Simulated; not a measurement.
# C$_{2}$H$_{3}$B: single-point calculation

C$_{2}$H$_{3}$B, computed with RKS PBE0-D4/def2-TZVPP.

The geometry comes from this level: PBE0-D4/def2-TZVP.

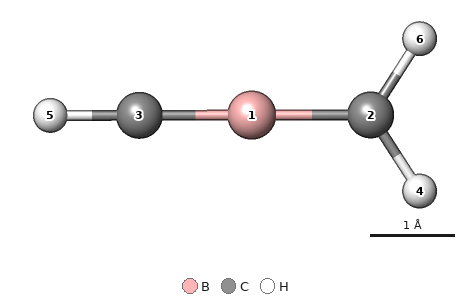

The input geometry (ball-and-stick view, seen on its broad side; atoms are numbered from 1 in the order of the input). Bond lengths as drawn: B–C 1.35 to 1.43 Å and C–H 1.07 to 1.09 Å.

## The input
```yaml
crystal:
  periodic: [false, false, false]
  atoms:
    - {symbol: B, position_ang: [0.066408, -0.392740, -0.210425]}
    - {symbol: C, position_ang: [-0.023484, -1.816001, -0.111325]}
    - {symbol: C, position_ang: [0.150897, 0.950265, -0.305153]}
    - {symbol: H, position_ang: [-0.772861, -2.395645, -0.643099]}
    - {symbol: H, position_ang: [0.218995, 2.015692, -0.379601]}
    - {symbol: H, position_ang: [0.651939, -2.406140, 0.501754]}
basis:
  gaussian: {orbitals: def2-TZVPP}
hamiltonian: {xc: pbe0, dispersion: d4}
output: {orbitals: {seedname: orbitals}}
```

Hardware: 2 threads of Intel Xeon @ 2.50GHz, 11 GiB of memory available, shared host.

Launched with:
```bash
dft run in.yaml --threads 2 --pin off --events-out ev --progress --plain --max-ram 4352MiB
```

## What the program printed
```
Functional definition: PBE0
  name "PBE0"
  cite "Adamo & Barone, J. Chem. Phys. 110, 6158 (1999) doi:10.1063/1.478522"
  cite "Perdew, Burke & Ernzerhof, Phys. Rev. Lett. 77, 3865 (1996) doi:10.1103/PhysRevLett.77.3865"
  parent pbe
  parameter a = 0.25
  parameter kappa = 0.804
  parameter beta = 0.06672455060314922
  exchange = (1 - a)*pbe_x(kappa = kappa, mu = beta*pi^2/3) + a*exact_x
  correlation = pbe_c(beta = beta)
706 factors; their error is unknown
mean field evaluation 1: about -2787.5234 eV, gradient 4.1e1 eV
mean field evaluation 2: about -2787.7859 eV, gradient 3.8e1 eV
mean field evaluation 4: about -2791.9843 eV, gradient 3.1e0 eV
mean field evaluation 8: about -2792.0096 eV, gradient 2.2e-2 eV
mean field -2792.00752423 eV, -102.6043840249 hartree, gradient 7.2e-5 eV, S^2 0.000000; 0 other end points of the search recorded, 0 dependent functions left out
reference -2792.00754966 eV, -102.6043849594 hartree; 10, 10 occupied and 125, 125 virtual orbitals, 706 factors
Total energy: -2792.07027633 eV, -102.6066901219 hartree
```

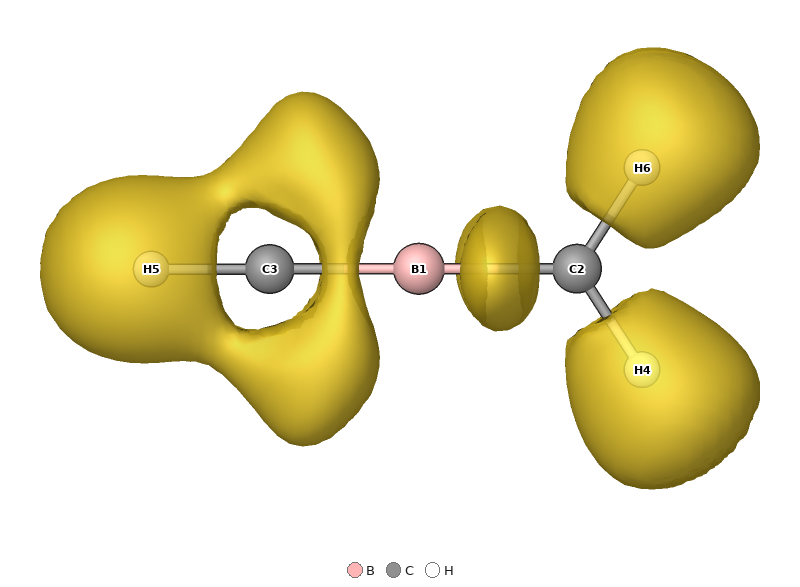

Isosurface of the electron localisation function at 0.8 (yellow), seen face on. Core shells and regions of very low density are left out.

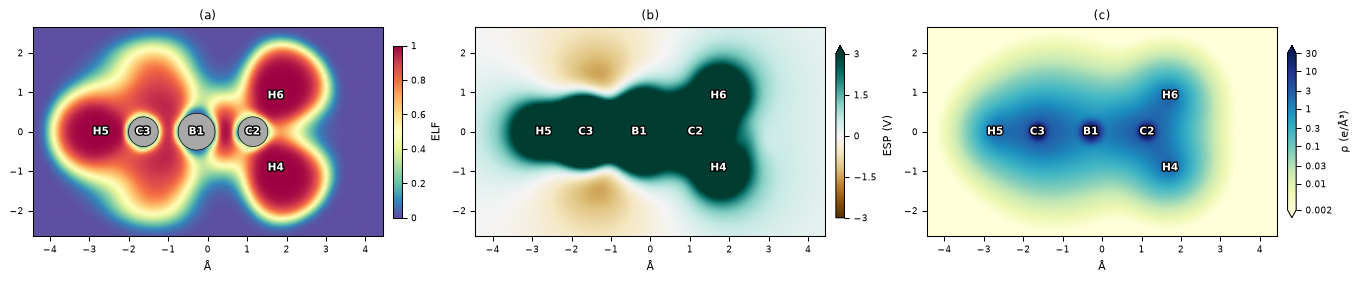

(a) ELF; (b) molecular electrostatic potential; (c) electron density on the molecular plane. Grey discs, where drawn, cover atomic cores. The section cuts through B, C and H sites. C–B (1.35 Å): ρ is about 1.9 e/Å³ halfway; the ELF peaks at about 0.90 between the atoms (localised, shared-pair bonding). C–B (1.43 Å): ρ at the midpoint is about 1.8 e/Å³; the ELF peaks at about 1 between the atoms (a covalent bond).

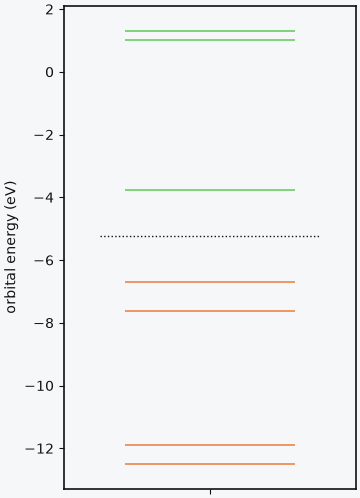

Orbital energies near the frontier; the dotted line parts filled from empty levels, and levels within 0.02 eV of each other stand side by side. Highest filled −6.69 eV, lowest empty −3.78 eV, 2.91 eV apart.

## Summary

- outcome: converged
- total energy: −2792.0703 eV
- mean-field energy: −2792.0075 eV
- dispersion energy: −0.0627 eV
- SCF solution under orbital rotations: stable
- HOMO: −6.69 eV
- LUMO: −3.78 eV
- wall time: 1.8 s (CPU time 3.1 s)
- peak memory: 0.19 GiB
